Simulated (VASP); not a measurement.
# The crystal structure of SrTiO₃

Tausonite (SrTiO₃) in the cubic space group Pm3̄m; a = 3.915 Å. Cell and atoms were relaxed with PBE with D3(BJ) dispersion in VASP.

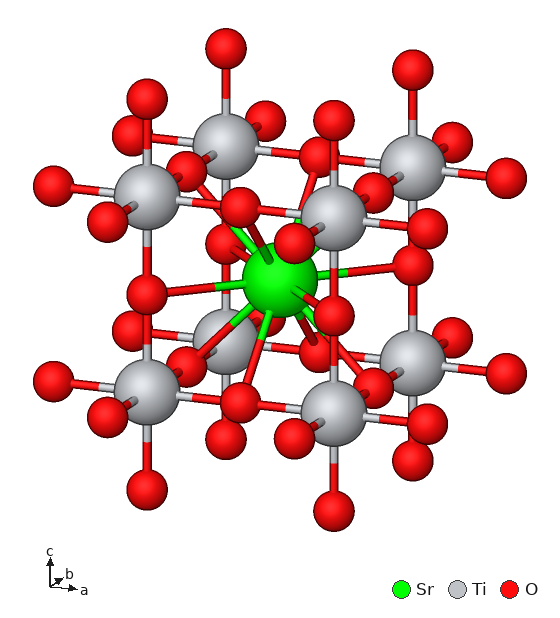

Atoms beyond the cell are drawn where they complete the neighbours of those inside.

**By how many O atoms is Sr surrounded, and in which shape?** Twelve O, at the corners of a regular cuboctahedron, 2.77 Å away.

**How many O atoms surround each Ti, and how are they arranged?** Six O, at the corners of a regular octahedron, 1.96 Å away.

Run time: 53 s on 16 MPI ranks of AMD EPYC 7571, shared host (VASP, cell relaxation, PBE+D3(BJ), SrTiO3, 5 atoms, k-mesh 6×6×6, cutoff 520 eV).
